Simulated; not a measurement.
## EuCuSF: geometry relaxation (part 1 of 3)

The run: geometry relaxation of EuCuSF (16 atoms in the cell). Method and program: DFT PBEsol+U, scalar-relativistic, plane waves, PAW, Ueff = 5 eV on Eu f; Ueff = 7 eV on Cu d, spin-polarised.

The structure derives from an entry of the Crystallography Open Database. It belongs to a series of runs on one base structure; here: the perfect supercell shaken and relaxed. Figures and captions count atoms from 1; the log counts them from 0 in places.

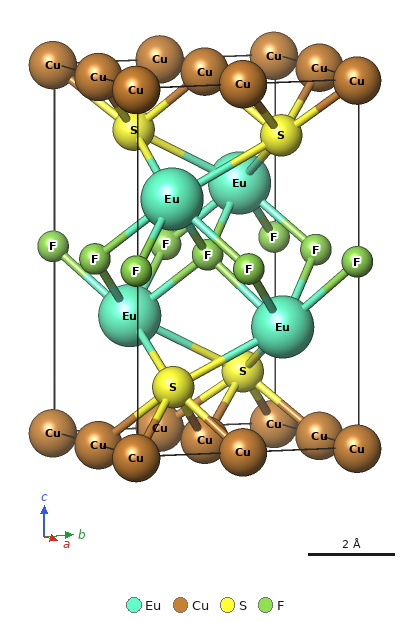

Figure 1. The structure as given in the input (ball-and-stick view of the cell of the calculation, seen slightly off an axis). An atom can appear more than once, as a periodic image.

Input file
```yaml
crystal:
  lattice:
    - [-3.8883901954, 3.8883901954, 0.0]
    - [-3.8883901954, -3.8883901954, 0.0]
    - [0.0, 0.0, 8.6283082064]
  atoms:
    - { symbol: Eu, position: [0.2526364393, 0.2454504547, 0.3266324215], spin: 7.38 }
    - { symbol: Eu, position: [0.7597063385, 0.746720948, 0.3170515517], spin: 7.38 }
    - { symbol: Eu, position: [0.7522717042, 0.2488501285, 0.6765163482], spin: 7.38 }
    - { symbol: Eu, position: [0.2513706527, 0.7428349417, 0.6739944737], spin: 7.38 }
    - { symbol: Cu, position: [0.4897617618, 1.0146290579, -0.0037461439] }
    - { symbol: Cu, position: [-0.0034475317, 0.4777586037, -0.0008659677] }
    - { symbol: Cu, position: [0.4951157803, 0.4934787681, -0.0009033824] }
    - { symbol: Cu, position: [-0.0068520178, -0.0045323779, -0.0044326827] }
    - { symbol: S, position: [0.2433645782, 0.2667929196, 0.8302432839] }
    - { symbol: S, position: [0.7377457526, 0.7484449756, 0.835896713] }
    - { symbol: S, position: [0.2561577846, 0.7557843392, 0.1624888441] }
    - { symbol: S, position: [0.7620370641, 0.2505498696, 0.1661781419] }
    - { symbol: F, position: [0.5029047072, 0.9936434187, 0.5036394179] }
    - { symbol: F, position: [0.0098971644, 0.4990619281, 0.4974975985] }
    - { symbol: F, position: [0.0018482237, -0.0067365621, 0.504149358] }
    - { symbol: F, position: [0.5032311098, 0.5033799162, 0.5019325718] }
basis:
  ecutwfc: 420
  xc_grid: 2
kpoints:
  mp_grid: { grid: [3, 3, 2], shift: [0.0, 0.0, 0.5] }
hamiltonian:
  xc: pbesol
  hubbard:
    sites:
      - { species: Eu, l: f, u_eff: 5.0 }
      - { species: Cu, l: d, u_eff: 7.0 }
scf:
  occupations: { method: gaussian, width: 0.02 }
  lower_state_search: "off"
output:
  forces: true
  stress: false
  eigenvalues: true
  populations: true
  hubbard: { sites: [{ species: Eu, l: f }] }
magnetization:
  spin_polarized: true
relax:
  adjacent_minimum: "off"
  f_tol: 0.03
  max_steps: 25
```

Run on 8 threads of Intel Xeon (Granite Rapids), 32 GiB of memory available, shared host.

Command:
```bash
dft run input.yaml --threads 8 --pin off --max-ram 14336MiB --backend cpu --events-out ev --progress --plain --runs-dir out
```

The program's output
```
Eu: projections on atomic orbitals take those of the free atom [Kr 4d10] 4f7 5s2 5p6 5d0 6s2, of charge +0.00 (hamiltonian.pseudopotentials.projection_atoms); the dataset's partial waves leave at most 1.0e-3 of an orbital's norm unspanned inside its sphere
Cu: projections on atomic orbitals take those of the free atom [Ne] 3s2 3p6 3d10 4s1, of charge +0.00 (hamiltonian.pseudopotentials.projection_atoms); the dataset's partial waves leave at most 2.0e-6 of an orbital's norm unspanned inside its sphere
S: projections on atomic orbitals take those of the free atom [Ne] 3s2 3p4, of charge +0.00 (hamiltonian.pseudopotentials.projection_atoms); the dataset's partial waves leave at most 1.6e-7 of an orbital's norm unspanned inside its sphere
F: projections on atomic orbitals take those of the free atom [He] 2s2 2p5, of charge +0.00 (hamiltonian.pseudopotentials.projection_atoms); the dataset's partial waves leave at most 1.6e-8 of an orbital's norm unspanned inside its sphere
Engine: dft, x86_64-unknown-linux-gnu
Pseudopotentials: kind: paw
Pseudopotential: Eu, paw, valence charge 17, recommended cutoff 420 eV (normal), Eu.paw
Pseudopotential: Cu, paw, valence charge 19, recommended cutoff 420 eV (normal), Cu.paw
Pseudopotential: S, paw, valence charge 6, recommended cutoff 420 eV (normal), S.paw
Pseudopotential: F, paw, valence charge 7, recommended cutoff 420 eV (normal), F.paw
Functional definition: PBEsol
  exchange = pbesol_x
  correlation = pbesol_c
Crystal: 16 atoms, lattice volume = 260.913 Å³
Basis set: ecut = 420 eV, 5065 PW (Γ), exchange–correlation on 80×80×120 points (8 copies of the dense FFT grid, shifted against one another)
Bands: 136, of which v1, the nominal top of the filled ones, is band 98 counted from 1 (97 counted from 0)
Symmetry: 1 space group operations
Space group: P1 (ITA 1), of the structure as read, at distance tolerance 6.4e-5 Å
Magnetic group: BNS 1.1 (UNI 1), of the structure as read, at distance tolerance 6.4e-5 Å
k-points: 9 of 18 (time reversal used)
Non-local potential: Eu, projectors of the file, l = 0: 3, l = 1: 2, l = 2: 2, l = 3: 3
Non-local potential: Cu, projectors of the file, l = 0: 3, l = 1: 2, l = 2: 3, l = 3: 1
Non-local potential: S, projectors of the file, l = 0: 2, l = 1: 2, l = 2: 2
Non-local potential: F, projectors of the file, l = 0: 2, l = 1: 2, l = 2: 1
PAW form: soft (Blöchl's): semilocal exchange-correlation on the pseudo side does not see the compensation charge
PAW frozen core: Eu, regenerated for the run's functional, and the local potential with it (the file was generated under x = pbe(κ = 0.804, μ = 0.2195149727645171), c = pbe(β = 0.06672455060314922))
PAW frozen core: Cu, regenerated for the run's functional, and the local potential with it (the file was generated under x = pbe(κ = 0.804, μ = 0.2195149727645171), c = pbe(β = 0.06672455060314922))
PAW frozen core: S, regenerated for the run's functional, and the local potential with it (the file was generated under x = pbe(κ = 0.804, μ = 0.2195149727645171), c = pbe(β = 0.06672455060314922))
PAW frozen core: F, regenerated for the run's functional, and the local potential with it (the file was generated under x = pbe(κ = 0.804, μ = 0.2195149727645171), c = pbe(β = 0.06672455060314922))
PAW one-centre angular grid: Eu, 590 points (default); XC on 64 Gauss nodes
PAW one-centre angular grid: Cu, 590 points (default); XC on 64 Gauss nodes
PAW one-centre angular grid: S, 110 points (default); XC on 64 Gauss nodes
PAW one-centre angular grid: F, 110 points (default); XC on 64 Gauss nodes
Initial density: superposition of atomic densities (chi_scale 0.1, normalization cell, long waves kept whole (reshape's long-wave potential 6.17 eV rms))
Starting moments: Σ|m| = 29.52 μB on 4 of 16 sites
Initial wavefunctions: pseudopotential atomic-orbital guess
Functional: x = pbesol(κ = 0.804, μ = 0.12345679012345678), c = pbesol(β = 0.046)
SCF iter   1: F=—  HF=-68035.735754 eV  |F-HF|=—  |Δ(HF+E_count)|=         —  Δρ=3.62e-1 (↑3.62e-1 ↓3.48e-1)  dr2=3.84e3  dr2_m=8.99e1  M=27.556 μB ∫|m|=28.051 μB  β_m=1.00  ethr=3.10e-3  ⟨swp⟩=10.9  Hψ=13983  notcnv=0  defer=44
preconditioner: auto → Kerker (q_TF=auto, 2.601 Å⁻¹)  [metal: Δε(μ)=0.007 eV  Ē_g=16.454 eV  σ=0.020 eV  W_gap=0.18  n_scr=74 (ndim 8)  ℏωp=28.7 eV  f_vac=0.000  D(μ)=14.46/eV (n_scr^D=140)]
spin=Collinear: Kerker preconditioning applied to the charge; magnetization (m = ρ↑ − ρ↓) channel mixes plain (no charge-response kernel on spin).
SCF iter   2: F=—  HF=-67810.660465 eV  |F-HF|=—  |Δ(HF+E_count)|=    2.25e2  Δρ=3.51e-1 (↑3.51e-1 ↓1.11e-1)  dr2=1.03e3  dr2_m=6.09e1  M=15.148 μB ∫|m|=16.043 μB  β_m=0.30  ethr=3.10e-3  ⟨swp⟩=5.4  Hψ=8659  notcnv=0  defer=317
SCF iter   3: F=—  HF=-67845.919809 eV  |F-HF|=—  |Δ(HF+E_count)|=    3.53e1  Δρ=4.29e-1 (↑2.15e-1 ↓4.29e-1)  dr2=1.11e3  dr2_m=6.27e1  M=20.000 μB ∫|m|=20.404 μB  β_m=0.30  ethr=3.10e-3  ⟨swp⟩=6.0  Hψ=7912  notcnv=0  defer=350
SCF iter   4: F=—  HF=-67838.872626 eV  |F-HF|=—  |Δ(HF+E_count)|=    7.05e0  Δρ=3.15e-1 (↑3.15e-1 ↓1.24e-1)  dr2=7.58e2  dr2_m=3.12e1  M=21.485 μB ∫|m|=21.668 μB  β_m=0.30  ethr=3.10e-3  ⟨swp⟩=6.7  Hψ=7055  notcnv=0  defer=334
SCF iter   5: F=—  HF=-67790.091275 eV  |F-HF|=—  |Δ(HF+E_count)|=    4.88e1  Δρ=2.08e-1 (↑2.08e-1 ↓1.26e-1)  dr2=4.94e2  dr2_m=8.66e0  M=22.445 μB ∫|m|=22.639 μB  β_m=0.30  ethr=3.10e-3  ⟨swp⟩=9.1  Hψ=6362  notcnv=0  defer=356
SCF iter   6: F=—  HF=-68002.613167 eV  |F-HF|=—  |Δ(HF+E_count)|=    2.13e2  Δρ=6.42e-1 (↑6.42e-1 ↓3.80e-1)  dr2=3.26e3  dr2_m=1.84e2  M=3.778 μB ∫|m|=4.164 μB  β_m=0.30  ethr=3.10e-3  ⟨swp⟩=13.9  Hψ=12685  notcnv=0  defer=376
SCF iter   7: F=—  HF=-67812.720338 eV  |F-HF|=—  |Δ(HF+E_count)|=    1.90e2  Δρ=4.02e-1 (↑4.02e-1 ↓3.09e-1)  dr2=1.31e3  dr2_m=5.14e1  M=14.000 μB ∫|m|=14.446 μB  β_m=0.30  ethr=3.10e-3  ⟨swp⟩=9.5  Hψ=7970  notcnv=0  defer=353
SCF iter   8: F=—  HF=-67838.379706 eV  |F-HF|=—  |Δ(HF+E_count)|=    2.57e1  Δρ=3.82e-1 (↑3.82e-1 ↓3.07e-1)  dr2=1.35e3  dr2_m=2.54e1  M=14.000 μB ∫|m|=14.314 μB  β_m=0.30  ethr=3.10e-3  ⟨swp⟩=8.4  Hψ=5531  notcnv=0  defer=383
SCF iter   9: F=—  HF=-67940.889867 eV  |F-HF|=—  |Δ(HF+E_count)|=    1.03e2  Δρ=6.01e-1 (↑6.01e-1 ↓3.31e-1)  dr2=2.74e3  dr2_m=1.43e2  M=4.910 μB ∫|m|=5.255 μB  β_m=0.30  ethr=3.10e-3  ⟨swp⟩=10.1  Hψ=8295  notcnv=0  defer=393
SCF iter  10: F=—  HF=-67779.760885 eV  |F-HF|=—  |Δ(HF+E_count)|=    1.61e2  Δρ=4.19e-1 (↑4.19e-1 ↓2.57e-1)  dr2=1.17e3  dr2_m=8.16e1  M=14.000 μB ∫|m|=14.222 μB  β_m=0.30  ethr=3.10e-3  ⟨swp⟩=9.7  Hψ=8883  notcnv=0  defer=366
SCF iter  11: F=—  HF=-67865.411980 eV  |F-HF|=—  |Δ(HF+E_count)|=    8.57e1  Δρ=4.41e-1 (↑3.16e-1 ↓4.41e-1)  dr2=1.44e3  dr2_m=6.79e1  M=14.000 μB ∫|m|=14.269 μB  β_m=0.30  ethr=3.10e-3  ⟨swp⟩=12.4  Hψ=11698  notcnv=0  defer=446
SCF iter  12: F=—  HF=-67797.013097 eV  |F-HF|=—  |Δ(HF+E_count)|=    6.84e1  Δρ=3.59e-1 (↑3.59e-1 ↓2.91e-1)  dr2=1.23e3  dr2_m=2.49e1  M=14.000 μB ∫|m|=14.189 μB  β_m=0.30  ethr=3.10e-3  ⟨swp⟩=12.2  Hψ=9351  notcnv=0  defer=427
SCF iter  13: F=—  HF=-67761.135731 eV  |F-HF|=—  |Δ(HF+E_count)|=    3.59e1  Δρ=2.68e-1 (↑2.68e-1 ↓2.18e-1)  dr2=5.87e2  dr2_m=3.03e1  M=19.104 μB ∫|m|=19.163 μB  β_m=0.30  ethr=3.10e-3  ⟨swp⟩=11.3  Hψ=9008  notcnv=0  defer=403
SCF iter  14: F=—  HF=-67761.518086 eV  |F-HF|=—  |Δ(HF+E_count)|=   3.82e-1  Δρ=3.13e-1 (↑2.55e-1 ↓3.13e-1)  dr2=1.02e3  dr2_m=1.03e1  M=14.444 μB ∫|m|=15.028 μB  β_m=0.30  ethr=3.10e-3  ⟨swp⟩=8.3  Hψ=6292  notcnv=0  defer=351
SCF iter  15: F=—  HF=-67760.033264 eV  |F-HF|=—  |Δ(HF+E_count)|=    1.48e0  Δρ=2.71e-1 (↑2.61e-1 ↓2.71e-1)  dr2=9.00e2  dr2_m=8.15e0  M=14.000 μB ∫|m|=14.466 μB  β_m=0.30  ethr=3.10e-3  ⟨swp⟩=7.8  Hψ=6464  notcnv=0  defer=342
SCF iter  16: F=—  HF=-67769.088254 eV  |F-HF|=—  |Δ(HF+E_count)|=    9.05e0  Δρ=2.64e-1 (↑2.64e-1 ↓2.47e-1)  dr2=8.22e2  dr2_m=5.94e0  M=16.968 μB ∫|m|=17.029 μB  β_m=1.00  ethr=3.10e-3  ⟨swp⟩=9.6  Hψ=6214  notcnv=0  defer=411
SCF iter  17: F=—  HF=-67765.487493 eV  |F-HF|=—  |Δ(HF+E_count)|=    3.60e0  Δρ=2.57e-1 (↑2.57e-1 ↓2.09e-1)  dr2=6.88e2  dr2_m=6.15e0  M=18.572 μB ∫|m|=18.602 μB  β_m=1.00  ethr=3.10e-3  ⟨swp⟩=7.1  Hψ=5608  notcnv=0  defer=431
SCF iter  18: F=—  HF=-67747.216022 eV  |F-HF|=—  |Δ(HF+E_count)|=    1.83e1  Δρ=1.73e-1 (↑1.55e-1 ↓1.73e-1)  dr2=9.33e0  dr2_m=6.26e1  M=24.625 μB ∫|m|=24.785 μB  β_m=1.00  ethr=3.10e-3  ⟨swp⟩=9.8  Hψ=7722  notcnv=0  defer=386
SCF iter  19: F=—  HF=-67744.014741 eV  |F-HF|=—  |Δ(HF+E_count)|=    3.20e0  Δρ=1.26e-1 (↑1.26e-1 ↓9.66e-2)  dr2=4.11e0  dr2_m=2.93e1  M=28.000 μB ∫|m|=28.391 μB  β_m=0.30  ethr=3.10e-3  ⟨swp⟩=7.6  Hψ=6239  notcnv=0  defer=393
Mixer restart at iter 19: flushing history
spin-set hold released at iteration 19 (site moments' squared step at or under half its running peak, from the soft ceiling on): the magnetisation degrees of freedom join the quasi-Newton model from the next iteration; the mixer history was flushed
SCF iter  20: F=—  HF=-67758.238678 eV  |F-HF|=—  |Δ(HF+E_count)|=    1.42e1  Δρ=8.57e-2 (↑8.57e-2 ↓6.58e-2)  dr2=1.97e0  dr2_m=1.36e1  M=28.000 μB ∫|m|=28.390 μB  β_m=0.62  ethr=2.10e-3  ⟨swp⟩=7.4  Hψ=6009  notcnv=0  defer=385
SCF iter  21: F=—  HF=-67773.063159 eV  |F-HF|=—  |Δ(HF+E_count)|=    1.48e1  Δρ=1.06e-2 (↑1.06e-2 ↓3.44e-3)  dr2=5.69e-1  dr2_m=6.52e-2  M=28.000 μB ∫|m|=28.403 μB  β_m=0.55  ethr=1.00e-3  ⟨swp⟩=9.6  Hψ=9577  notcnv=0  defer=450
SCF iter  22: F=—  HF=-67772.905698 eV  |F-HF|=—  |Δ(HF+E_count)|=   1.57e-1  Δρ=2.90e-3 (↑2.90e-3 ↓2.88e-3)  dr2=1.43e-1  dr2_m=8.20e-3  M=28.000 μB ∫|m|=28.375 μB  β_m=0.77  ethr=2.90e-4  ⟨swp⟩=8.3  Hψ=7493  notcnv=0  defer=448
SCF iter  23: F=—  HF=-67772.883275 eV  |F-HF|=—  |Δ(HF+E_count)|=   2.24e-2  Δρ=2.21e-3 (↑2.21e-3 ↓2.10e-3)  dr2=7.28e-2  dr2_m=8.31e-4  M=28.000 μB ∫|m|=28.373 μB  β_m=0.81  ethr=7.28e-5  ⟨swp⟩=6.0  Hψ=5397  notcnv=0  defer=504
SCF iter  24: F=—  HF=-67772.881817 eV  |F-HF|=—  |Δ(HF+E_count)|=   1.46e-3  Δρ=2.59e-3 (↑2.59e-3 ↓2.57e-3)  dr2=4.56e-2  dr2_m=1.54e-4  M=28.000 μB ∫|m|=28.370 μB  β_m=0.64  ethr=3.71e-5  ⟨swp⟩=6.1  Hψ=5471  notcnv=0  defer=498
SCF iter  25: F=—  HF=-67772.864883 eV  |F-HF|=—  |Δ(HF+E_count)|=   1.69e-2  Δρ=5.22e-4 (↑4.77e-4 ↓5.22e-4)  dr2=3.85e-3  dr2_m=1.61e-4  M=28.000 μB ∫|m|=28.367 μB  β_m=0.82  ethr=2.33e-5  ⟨swp⟩=5.7  Hψ=5569  notcnv=0  defer=459
SCF iter  26: F=—  HF=-67772.864086 eV  |F-HF|=—  |Δ(HF+E_count)|=   7.96e-4  Δρ=2.44e-4 (↑2.44e-4 ↓1.52e-4)  dr2=9.88e-4  dr2_m=2.09e-5  M=28.000 μB ∫|m|=28.367 μB  β_m=0.91  ethr=1.96e-6  ⟨swp⟩=4.4  Hψ=4573  notcnv=0  defer=398
SCF iter  27: F=—  HF=-67772.864062 eV  |F-HF|=—  |Δ(HF+E_count)|=   2.47e-5  Δρ=3.24e-4 (↑3.24e-4 ↓1.59e-4)  dr2=6.90e-4  dr2_m=4.34e-5  M=28.000 μB ∫|m|=28.368 μB  β_m=0.78  ethr=5.04e-7  ⟨swp⟩=3.8  Hψ=4463  notcnv=0  defer=379
SCF iter  28: F=—  HF=-67772.863890 eV  |F-HF|=—  |Δ(HF+E_count)|=   1.72e-4  Δρ=1.62e-4 (↑1.62e-4 ↓1.34e-4)  dr2=1.98e-4  dr2_m=6.01e-6  M=28.000 μB ∫|m|=28.366 μB  β_m=0.67  ethr=3.52e-7  ⟨swp⟩=3.9  Hψ=4629  notcnv=0  defer=378
SCF iter  29: F=—  HF=-67772.863859 eV  |F-HF|=—  |Δ(HF+E_count)|=   3.03e-5  Δρ=8.77e-5 (↑8.77e-5 ↓7.10e-5)  dr2=8.48e-5  dr2_m=2.32e-6  M=28.000 μB ∫|m|=28.366 μB  β_m=0.60  ethr=1.01e-7  ⟨swp⟩=3.5  Hψ=4380  notcnv=0  defer=369
SCF iter  30: F=—  HF=-67772.863847 eV  |F-HF|=—  |Δ(HF+E_count)|=   1.22e-5  Δρ=3.59e-5 (↑3.59e-5 ↓3.22e-5)  dr2=4.35e-5  dr2_m=2.74e-7  M=28.000 μB ∫|m|=28.366 μB  β_m=0.80  ethr=4.32e-8  ⟨swp⟩=3.3  Hψ=4069  notcnv=0  defer=358
SCF iter  31: F=-67772.863830 eV  HF=-67772.863845 eV  |F-HF|=1.48e-5  |Δ(HF+E_count)|=   2.34e-6  Δρ=3.74e-5 (↑3.74e-5 ↓1.66e-5)  dr2=1.65e-5  dr2_m=6.23e-7  M=28.000 μB ∫|m|=28.366 μB  ethr=1.15e-8  ⟨swp⟩=16.1  Hψ=18732  notcnv=0
SCF 1 converged in 31 iterations: F = -67772.863830 eV  dr2 = 1.65e-5
  greatest PAW one-centre occupation: 1.000 electrons in one spin orbital (limit 2), on the Eu atom at site 3 (counted from 0), in its partial waves of l = 0
relax step   1: F+E_penalty+E_count = -67772.86382982 eV  Δ(F+E_penalty+E_count) = +0.000e0 eV  max|allowed force component| = 5.845e-1 eV/Å  Δτ_max = 0.0000 Å  (31 SCF iters, dr2 threshold 2.25e-5 eV, accepted)
Initial density: handed on by an earlier stage of this run
Starting moments: Σ|m| = 29.52 μB on 4 of 16 sites; this step starts from the density that it was given
Initial wavefunctions: those handed on with the density
iter 1 solved again at ethr=8.86e-4 eV; its pass at ethr=3.10e-3 eV (dr2=1.74e0 eV) is discarded
```

Time and hardware: the PBEsol+U relaxation behind this (16 atoms in its input) took 53 s of wall time on 8 threads of Intel Xeon 6975P-C (Granite Rapids). The machine was shared, so the time is rough. The program was a development build.
